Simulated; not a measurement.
# Single-point calculation of InSe

The run: single-point calculation of InSe (4 atoms in the cell). Method and program: DFT PBE, spin-orbit coupling, plane waves, PAW.

The structure derives from an entry of the Crystallography Open Database.

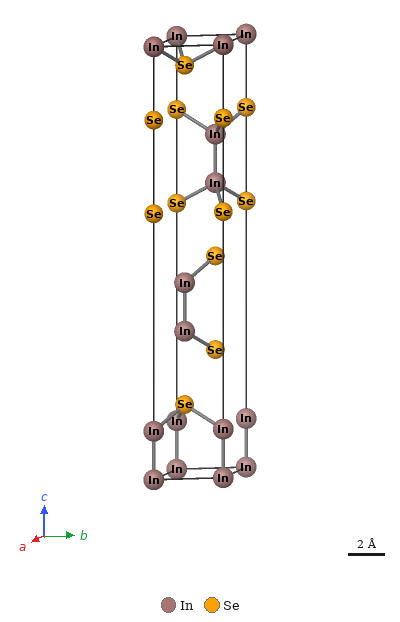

Fig. 1: The structure (ball-and-stick view of the cell 3 times as large as that of the calculation, set on its symmetry axes, seen slightly off an axis). Near neighbours in the crystal (not all of them lie inside the picture): In has 1 In at 2.78 Å and 3 Se at 2.65 Å; Se has 3 In at 2.65 Å.

Input:
```yaml
crystal:
  lattice:
    - [2.0047584411, 1.1574478256, 8.2772320996]
    - [-2.0047584411, 1.1574478256, 8.2772320996]
    - [0.0, -2.3148956512, 8.2772320996]
  atoms:
    - { symbol: In, position: [4.20121e-05, 4.20121e-05, 4.20121e-05] }
    - { symbol: In, position: [0.1121775401, 0.1121775401, 0.1121775401] }
    - { symbol: Se, position: [0.614610267, 0.614610267, 0.614610267] }
    - { symbol: Se, position: [0.8308701808, 0.8308701808, 0.8308701808] }
basis:
  ecutwfc: 420
  ecutrho_ratio: 4
kpoints:
  mp_grid: { grid: [8, 8, 8] }
hamiltonian:
  xc: pbe
scf:
  occupations: { method: gaussian, width: 0.05 }
output:
  forces: true
  stress: true
  eigenvalues: true
  populations: true
  eigenstates:
    kpoints:
      - [-0.5, -0.5, -0.5]
      - [-0.496171193, -0.503828807, -0.5]
      - [-0.503828807, -0.496171193, -0.5]
      - [-0.497789437, -0.497789437, -0.504421125]
      - [-0.502210563, -0.502210563, -0.495578875]
      - [-0.484191651, -0.484191651, -0.484191651]
      - [-0.515808349, -0.515808349, -0.515808349]
      - [-0.495729521, -0.501144271, -0.503126207]
      - [-0.504270479, -0.498855729, -0.496873793]
      - [-0.486114434, -0.491529184, -0.488821809]
      - [-0.513885566, -0.508470816, -0.511178191]
      - [-0.487258706, -0.487258706, -0.491948017]
      - [-0.512741294, -0.512741294, -0.508051983]
      - [-0.487386214, -0.491807339, -0.493425583]
      - [-0.512613786, -0.508192661, -0.506574417]
      - [-0.5, -0.5, -0.5]
      - [-0.496171193, -0.503828807, -0.5]
      - [-0.503828807, -0.496171193, -0.5]
      - [-0.497789437, -0.497789437, -0.504421125]
      - [-0.502210563, -0.502210563, -0.495578875]
      - [-0.484191651, -0.484191651, -0.484191651]
      - [-0.515808349, -0.515808349, -0.515808349]
      - [-0.495729521, -0.501144271, -0.503126207]
      - [-0.504270479, -0.498855729, -0.496873793]
      - [-0.486114434, -0.491529184, -0.488821809]
      - [-0.513885566, -0.508470816, -0.511178191]
      - [-0.487258706, -0.487258706, -0.491948017]
      - [-0.512741294, -0.512741294, -0.508051983]
      - [-0.487386214, -0.491807339, -0.493425583]
      - [-0.512613786, -0.508192661, -0.506574417]
    de_dk: true
    e_range: [-0.7772960906132, 0.7772960906132]
magnetization:
  noncollinear: true
  spin_orbit: true
```

Run on 8 threads of Intel Xeon @ 2.90GHz (Ice Lake), 32 GiB of memory available, shared host.

Command:
```bash
dft run input.yaml --threads 8 --pin off --max-ram 15360MiB --backend cpu --events-out ev --progress --plain --runs-dir out
```

The program's output:
```
basis.fft_grid_basis auto: the FFT boxes are laid along the combinations [[1, 0, -1], [0, 1, -1], [0, 0, 1]] of the cell's own vectors, 4.010, 4.010 and 8.595 Å long. The dense box has 27×27×60 points. Along the cell's own vectors, as sized, it would have 60×60×60, 4.94 times as many. Of the 6 symmetry operations that the crystal satisfies within crystal.symmetry.tolerance (time reversal apart; of a slab, those that keep its plane) the dense box along the cell's own vectors carries 6, and the one as laid loses 4 of those. basis.fft_grid_basis: typed keeps the cell's own vectors: state it where this run's energies or levels are differenced outside the engine with another run's, or held beside a run that keeps those vectors.
Engine: dft, x86_64-unknown-linux-gnu
Pseudopotentials: kind: paw_fr
Pseudopotential: In, paw_fr, valence charge 13, recommended cutoff 420 eV (normal), In.paw#standard-fr
Pseudopotential: Se, paw_fr, valence charge 16, recommended cutoff 420 eV (normal), Se.paw#standard-fr
Functional definition: PBE
  parameter kappa = 0.804
  parameter beta = 0.06672455060314922
  exchange = pbe_x(kappa = kappa, mu = beta*pi^2/3)
  correlation = pbe_c(beta = beta)
non-collinear run that drives no moment, with spin-orbit: no starting moment large enough to seed its density (crystal.atoms[].spin), no starting occupations that ask for one, no magnetisation constraint and no magnetic field, so the semilocal B_xc is pinned to zero
Crystal: 4 atoms, lattice volume = 115.239 Å³
Basis set: ecut = 420 eV, 2277 PW (Γ), FFT grids on a1−a3, a2−a3, a3, exchange–correlation on 54×54×120 points (8 copies of the dense FFT grid, shifted against one another)
Bands: 70, of which v1, the nominal top of the filled ones, is band 58 counted from 1 (57 counted from 0)
Symmetry: 6 space group operations + 6 with time reversal
Magnetic group: BNS 160.66 (UNI 1296), of the structure as read, at distance tolerance 4.9e-5 Å
k-points: 65 of 512 (time reversal used)
Projection manifold: j_resolved (fully-relativistic pseudo-atomic orbitals)
Non-local potential: In, projectors of the file, l = 0: 2, l = 1: 4, l = 2: 4, l = 3: 4
Non-local potential: Se, projectors of the file, l = 0: 2, l = 1: 4, l = 2: 6, l = 3: 2
PAW form: soft (Blöchl's): semilocal exchange-correlation on the pseudo side does not see the compensation charge
PAW one-centre angular grid: In, 590 points (default); XC on 64 Gauss nodes
PAW one-centre angular grid: Se, 590 points (default); XC on 96 Gauss nodes
Initial density: superposition of atomic densities (chi_scale 0.1, normalization cell, long waves kept (reshape's long-wave potential 0.68 eV rms))
Initial wavefunctions: pseudopotential atomic-orbital guess
Functional: x = pbe(κ = 0.804, μ = 0.2195149727645171), c = pbe(β = 0.06672455060314922)
SCF iter   1: F=—  HF=-22142.727109 eV  |F-HF|=—  |Δ(HF+E_count)|=         —  Δρ=5.09e-2  dr2=1.54e1  dr2_m=0.00e0 (ungated)  ethr=3.10e-3  |M|=0.00e0 ∫|m|=0.00e0 μB  |m|>n=0.0e0 m-floor=0.0e0 τ_xc=0.0e0  β_m=0.30  ⟨swp⟩=8.5  Hψ=22081  notcnv=0  defer=21
preconditioner: auto → Resta (q_TF=auto, 2.433 Å⁻¹)  ε∞=3.1  [insulator: Δε(μ)=0.103 eV  Ē_g=14.609 eV  σ=0.050 eV  W_gap=0.85  n_scr=30 (ndim 8)  ℏωp=21.3 eV  f_vac=0.022  D(μ)=0.03/eV (n_scr^D=0)  ε∞_Penn≈3.1]
spin=Noncollinear: Resta preconditioning applied to the charge; magnetization (m_x, m_y, m_z) channels mix plain (no charge-response kernel on spin).
SCF iter   2: F=—  HF=-22140.432200 eV  |F-HF|=—  |Δ(HF+E_count)|=    2.29e0  Δρ=2.50e-2  dr2=1.72e0  dr2_m=0.00e0 (ungated)  ethr=3.10e-3  |M|=0.00e0 ∫|m|=0.00e0 μB  |m|>n=0.0e0 m-floor=0.0e0 τ_xc=0.0e0  β_m=0.37  ⟨swp⟩=3.0  Hψ=8347  notcnv=0  defer=474
SCF iter   3: F=—  HF=-22140.085805 eV  |F-HF|=—  |Δ(HF+E_count)|=   3.46e-1  Δρ=1.34e-2  dr2=1.82e-1  dr2_m=0.00e0 (ungated)  ethr=2.97e-3  |M|=0.00e0 ∫|m|=0.00e0 μB  |m|>n=0.0e0 m-floor=0.0e0 τ_xc=0.0e0  β_m=0.60  ⟨swp⟩=2.3  Hψ=5673  notcnv=0  defer=490
SCF iter   4: F=—  HF=-22140.033899 eV  |F-HF|=—  |Δ(HF+E_count)|=   5.19e-2  Δρ=2.56e-3  dr2=2.40e-2  dr2_m=0.00e0 (ungated)  ethr=3.14e-4  |M|=0.00e0 ∫|m|=0.00e0 μB  |m|>n=0.0e0 m-floor=0.0e0 τ_xc=0.0e0  β_m=0.60  ⟨swp⟩=3.5  Hψ=6795  notcnv=0  defer=490
SCF iter   5: F=—  HF=-22140.031241 eV  |F-HF|=—  |Δ(HF+E_count)|=   2.66e-3  Δρ=9.17e-4  dr2=2.23e-3  dr2_m=0.00e0 (ungated)  ethr=4.13e-5  |M|=0.00e0 ∫|m|=0.00e0 μB  |m|>n=0.0e0 m-floor=0.0e0 τ_xc=0.0e0  β_m=0.80  ⟨swp⟩=3.0  Hψ=8102  notcnv=0  defer=490
SCF iter   6: F=—  HF=-22140.032333 eV  |F-HF|=—  |Δ(HF+E_count)|=   1.09e-3  Δρ=3.99e-4  dr2=7.97e-4  dr2_m=0.00e0 (ungated)  ethr=3.84e-6  |M|=0.00e0 ∫|m|=0.00e0 μB  |m|>n=0.0e0 m-floor=0.0e0 τ_xc=0.0e0  β_m=0.80  ⟨swp⟩=2.8  Hψ=6556  notcnv=0  defer=490
SCF iter   7: F=—  HF=-22140.032247 eV  |F-HF|=—  |Δ(HF+E_count)|=   8.52e-5  Δρ=1.42e-4  dr2=9.69e-5  dr2_m=0.00e0 (ungated)  ethr=1.37e-6  |M|=0.00e0 ∫|m|=0.00e0 μB  |m|>n=0.0e0 m-floor=0.0e0 τ_xc=0.0e0  β_m=0.90  ⟨swp⟩=2.0  Hψ=4780  notcnv=0  defer=490
SCF iter   8: F=—  HF=-22140.032245 eV  |F-HF|=—  |Δ(HF+E_count)|=   2.59e-6  Δρ=4.20e-5  dr2=4.39e-6  dr2_m=0.00e0 (ungated)  ethr=1.67e-7  |M|=0.00e0 ∫|m|=0.00e0 μB  |m|>n=0.0e0 m-floor=0.0e0 τ_xc=0.0e0  β_m=0.87  ⟨swp⟩=2.1  Hψ=4954  notcnv=0  defer=490
SCF iter   9: F=—  HF=-22140.032258 eV  |F-HF|=—  |Δ(HF+E_count)|=   1.34e-5  Δρ=7.93e-6  dr2=1.98e-7  dr2_m=0.00e0 (ungated)  ethr=7.58e-9  |M|=0.00e0 ∫|m|=0.00e0 μB  |m|>n=0.0e0 m-floor=0.0e0 τ_xc=0.0e0  β_m=0.94  ⟨swp⟩=2.0  Hψ=6997  notcnv=0  defer=490
SCF iter  10: F=—  HF=-22140.032258 eV  |F-HF|=—  |Δ(HF+E_count)|=   1.51e-7  Δρ=1.96e-6  dr2=9.41e-9  dr2_m=0.00e0 (ungated)  ethr=3.41e-10  |M|=0.00e0 ∫|m|=0.00e0 μB  |m|>n=0.0e0 m-floor=0.0e0 τ_xc=0.0e0  β_m=0.88  ⟨swp⟩=2.0  Hψ=7116  notcnv=0  defer=490
SCF iter  11: F=—  HF=-22140.032258 eV  |F-HF|=—  |Δ(HF+E_count)|=   4.01e-9  Δρ=1.03e-6  dr2=2.29e-9  dr2_m=0.00e0 (ungated)  ethr=1.62e-11  |M|=0.00e0 ∫|m|=0.00e0 μB  |m|>n=0.0e0 m-floor=0.0e0 τ_xc=0.0e0  β_m=0.80  ⟨swp⟩=2.0  Hψ=7830  notcnv=0  defer=490
SCF iter  12: F=—  HF=-22140.032258 eV  |F-HF|=—  |Δ(HF+E_count)|=  8.37e-10  Δρ=2.88e-7  dr2=1.58e-10  dr2_m=0.00e0 (ungated)  ethr=3.95e-12  |M|=0.00e0 ∫|m|=0.00e0 μB  |m|>n=0.0e0 m-floor=0.0e0 τ_xc=0.0e0  β_m=0.85  ⟨swp⟩=2.0  Hψ=7830  notcnv=0  defer=490
SCF iter  13: F=—  HF=-22140.032258 eV  |F-HF|=—  |Δ(HF+E_count)|=  2.69e-10  Δρ=9.88e-8  dr2=2.05e-11  dr2_m=0.00e0 (ungated)  ethr=1.00e-12  |M|=0.00e0 ∫|m|=0.00e0 μB  |m|>n=0.0e0 m-floor=0.0e0 τ_xc=0.0e0  β_m=0.76  ⟨swp⟩=2.0  Hψ=7820  notcnv=0  defer=490
SCF iter  14: F=-22140.032258 eV  HF=-22140.032258 eV  |F-HF|=7.28e-12  |Δ(HF+E_count)|=  7.28e-12  Δρ=3.96e-8  dr2=2.29e-12  dr2_m=0.00e0 (ungated)  ethr=1.00e-12  |M|=0.00e0 ∫|m|=0.00e0 μB  |m|>n=0.0e0 m-floor=0.0e0 τ_xc=0.0e0  ⟨swp⟩=13.1  Hψ=26350  notcnv=0
SCF 1 converged in 14 iterations: F = -22140.032258 eV  dr2 = 2.29e-12
  greatest PAW one-centre occupation: 0.999 electrons in one spin orbital (limit 2), on the Se atom at site 3 (counted from 0), in its partial waves of l = 2
```

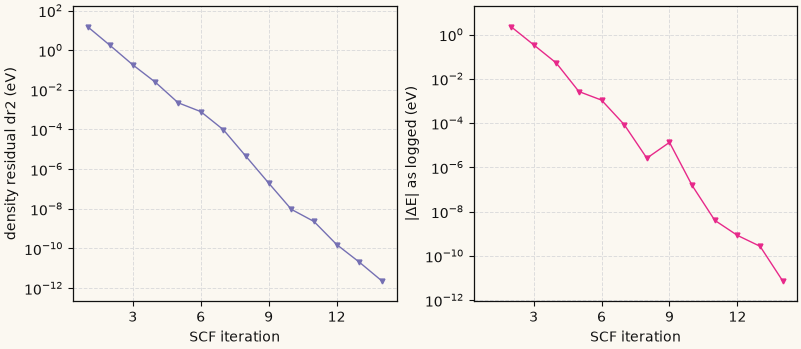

Fig. 2: Convergence of the self-consistent field: density residual dr2 and size of the energy change against the SCF iteration. The residual falls at every step.

```
NSCF: frozen V_eff on 30 k-points
SCF converged after 14 iterations
Magnetization: |M| = 0.0000 μB,  M = (+0.0000, +0.0000, +0.0000) μB
Absolute magnetization: 0.0000 μB (∫|m|)
  site 0: m = (+0.0000, +0.0000, +0.0000) μB, |m| = 0.0000 μB  (R = 1.09 Å)
  site 1: m = (+0.0000, +0.0000, +0.0000) μB, |m| = 0.0000 μB  (R = 1.09 Å)
  site 2: m = (+0.0000, +0.0000, +0.0000) μB, |m| = 0.0000 μB  (R = 1.09 Å)
  site 3: m = (+0.0000, +0.0000, +0.0000) μB, |m| = 0.0000 μB  (R = 1.09 Å)
Free energy (F): -22140.032258 eV
Harris-Foulkes:  -22140.032258 eV  (|F-HF|=7.28e-12)
Internal energy: -22140.032258 eV  (E = F + TS)
E sigma→0 (E₀):  -22140.032258 eV
Fermi energy:    7.706288 eV
--- Per-component energies (eV) ---
  E_band       = -901.259155
  E_kinetic    = 723.292171
  E_local      = -7817.696795  (includes V_loc(G=0)·N_el)
  E_nonlocal   = -456.487129
  E_hartree    = 3607.150573
  E_xc         = -639.129887
  E_vxc        = -394.922994  (∫ρ·V_xc dr)
  E_paw        = -12137.743912  (= ΣΔE_a)
  E_vpaw       = -169.744370  (= ΣTr[D̂ρ^β])
  E_aug_tail   = -0.001146  (compensation charges beyond the density's cutoff)
  E_ewald      = -5419.416134
  E_smearing   = -0.000000  (= −TS)
  E_closure    = -0.000000  (closes the sum)
  Σ components = -22140.032258   (vs F -22140.032258, Δ=0.00e0)
--- Forces (eV/Å), atoms counted from 1 ---
  atom   1  In     0.00000000    -0.00000000     0.00774558
  atom   2  In     0.00000000    -0.00000000    -0.00734400
  atom   3  Se    -0.00000000     0.00000000     0.00064924
  atom   4  Se    -0.00000000     0.00000000    -0.00105067
  max |Σ_I F_I| component: 1.47e-7 eV/Å
--- Stress (GPa, compression-positive) ---
        2.457534       0.000000       0.000000
        0.000000       2.457534       0.000000
        0.000000       0.000000       2.262249
  P = ⅓ Tr σ = 2.3924 GPa (23.924 kbar)
--- Band table (eV; the first three rows and the last of 65) ---
  k-point 0: bands = ["-40.5091", "-40.5091", "-40.5060", "-40.5060", "-40.4857", "-40.4857", "-40.4842", "-40.4842", "-39.6206", "-39.6206", "-39.6172", "-39.6172", "-39.6007", "-39.6007", "-39.5986", "-39.5986", "-39.5900", "-39.5900", "-39.5886", "-39.5886", "-7.6256", "-7.6256", "-7.5684", "-7.5684", "-7.5529", "-7.5529", "-7.5240", "-7.5240", "-6.7827", "-6.7827", "-6.7575", "-6.7575", "-6.7433", "-6.7433", "-6.6847", "-6.6847", "-6.6034", "-6.6034", "-6.5666", "-6.5666", "-6.0845", "-6.0845", "-5.5887", "-5.5887", "1.0728", "1.0728", "4.0802", "4.0802", "5.7471", "5.7471", "6.1146", "6.1146", "6.1523", "6.1523", "6.2881", "6.2881", "6.4492", "6.4492", "9.3098", "9.3098", "9.5840", "9.5840", "11.6165", "11.6165", "11.9925", "11.9925", "12.5938", "12.5938", "12.7928", "12.7928"]
  k-point 1: bands = ["-40.5091", "-40.5091", "-40.5060", "-40.5060", "-40.4857", "-40.4857", "-40.4842", "-40.4842", "-39.6206", "-39.6206", "-39.6172", "-39.6172", "-39.6007", "-39.6007", "-39.5986", "-39.5986", "-39.5900", "-39.5900", "-39.5886", "-39.5886", "-7.6349", "-7.6348", "-7.5755", "-7.5752", "-7.5641", "-7.5636", "-7.5261", "-7.5258", "-6.8390", "-6.8384", "-6.7763", "-6.7762", "-6.7464", "-6.7462", "-6.6828", "-6.6826", "-6.6109", "-6.6096", "-6.5488", "-6.5485", "-5.9056", "-5.9033", "-5.4475", "-5.4464", "1.1923", "1.1925", "3.7656", "3.7664", "5.1391", "5.1399", "5.7660", "5.7706", "5.9760", "5.9799", "6.1580", "6.1655", "6.3826", "6.3856", "9.5509", "9.5654", "10.2475", "10.2504", "11.0826", "11.1137", "11.9487", "11.9615", "12.2877", "12.2887", "12.9585", "12.9692"]
  k-point 2: bands = ["-40.5091", "-40.5091", "-40.5060", "-40.5060", "-40.4856", "-40.4856", "-40.4842", "-40.4842", "-39.6205", "-39.6205", "-39.6171", "-39.6171", "-39.6007", "-39.6007", "-39.5986", "-39.5986", "-39.5900", "-39.5900", "-39.5886", "-39.5886", "-7.6624", "-7.6619", "-7.6042", "-7.6035", "-7.5791", "-7.5790", "-7.5275", "-7.5274", "-6.9045", "-6.9017", "-6.8195", "-6.8168", "-6.7487", "-6.7486", "-6.6752", "-6.6750", "-6.6157", "-6.6148", "-6.5224", "-6.5218", "-5.4907", "-5.4863", "-5.1078", "-5.1047", "1.4187", "1.4204", "2.9832", "2.9891", "3.9638", "3.9686", "5.4710", "5.4745", "5.5737", "5.5854", "5.8028", "5.8097", "6.4388", "6.4507", "9.4450", "9.4526", "9.6438", "9.6451", "11.4760", "11.4919", "11.7038", "11.7348", "12.1495", "12.1506", "13.7898", "13.8022"]
  k-point 64: bands = ["-40.5091", "-40.5091", "-40.5060", "-40.5060", "-40.4857", "-40.4857", "-40.4842", "-40.4842", "-39.6206", "-39.6206", "-39.6172", "-39.6172", "-39.6007", "-39.6007", "-39.5986", "-39.5986", "-39.5900", "-39.5900", "-39.5886", "-39.5886", "-7.6258", "-7.6258", "-7.5684", "-7.5684", "-7.5529", "-7.5529", "-7.5243", "-7.5243", "-6.7816", "-6.7816", "-6.7576", "-6.7576", "-6.7439", "-6.7439", "-6.6843", "-6.6843", "-6.6197", "-6.6197", "-6.5664", "-6.5664", "-5.9371", "-5.9371", "-5.7416", "-5.7416", "1.4766", "1.4766", "3.0663", "3.0663", "5.9328", "5.9328", "6.2004", "6.2004", "6.2199", "6.2199", "6.5265", "6.5265", "7.5290", "7.5290", "7.8836", "7.8836", "9.6854", "9.6854", "11.5150", "11.5150", "11.8865", "11.8865", "12.9403", "12.9403", "13.2697", "13.2697"]
--- Löwdin populations: 4 sites ---
  site symbol       q [e]
     0     In     12.7729
     1     In     12.7722
     2     Se     16.1783
     3     Se     16.1720
  spilling = 0.001803 (of n_electrons = 58.000000)
```

File populations.tsv:
```
# site	symbol	l	j	q
# orbitals = lowdin
# n_electrons = 58.000000
# spilling = 0.001803
0	In	0_5S	0.5	1.132297
0	In	1_5P	0.5	0.580361
0	In	1_5P	1.5	1.074222
0	In	2_4D	1.5	3.994870
0	In	2_4D	2.5	5.991185
1	In	0_5S	0.5	1.132562
1	In	1_5P	0.5	0.580232
1	In	1_5P	1.5	1.073489
1	In	2_4D	1.5	3.994831
1	In	2_4D	2.5	5.991125
2	Se	0_4S	0.5	1.756459
2	Se	1_4P	0.5	1.510026
2	Se	1_4P	1.5	2.912057
2	Se	2_3D	1.5	3.999875
2	Se	2_3D	2.5	5.999843
3	Se	0_4S	0.5	1.754291
3	Se	1_4P	0.5	1.508629
3	Se	1_4P	1.5	2.909278
3	Se	2_3D	1.5	3.999898
3	Se	2_3D	2.5	5.999871
```

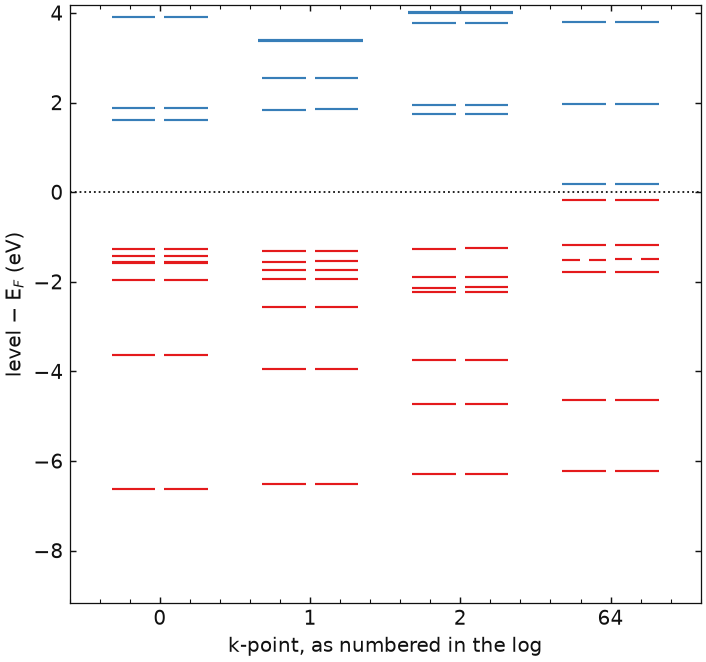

Fig. 3: Kohn–Sham levels near the Fermi level (dotted) at the few k-points that the log prints; levels within 0.02 eV of each other stand side by side. Among these points the highest filled and lowest empty levels are 0.35 eV apart, which is the gap on the mesh.

Summary:

```json
{"quantity": "outcome", "value": "converged"}
{"quantity": "space group (tolerance 0.01 Å)", "value": "R3m (160)"}
{"quantity": "electrons treated", "value": "58"}
{"quantity": "free energy", "value": "−22140.0323 eV"}
{"quantity": "Fermi energy", "value": "7.706 eV"}
{"quantity": "gap on the k-point mesh", "value": "0.35 eV"}
{"quantity": "net moment of the cell", "value": "0.00 μB"}
{"quantity": "integrated absolute moment", "value": "0.00 μB"}
{"quantity": "pressure", "value": "2.39 GPa"}
{"quantity": "largest force (length of the vector)", "value": "0.008 eV/Å"}
{"quantity": "wall time", "value": "29 s (CPU time 3.6 min)"}
{"quantity": "peak memory", "value": "2 GiB"}
```
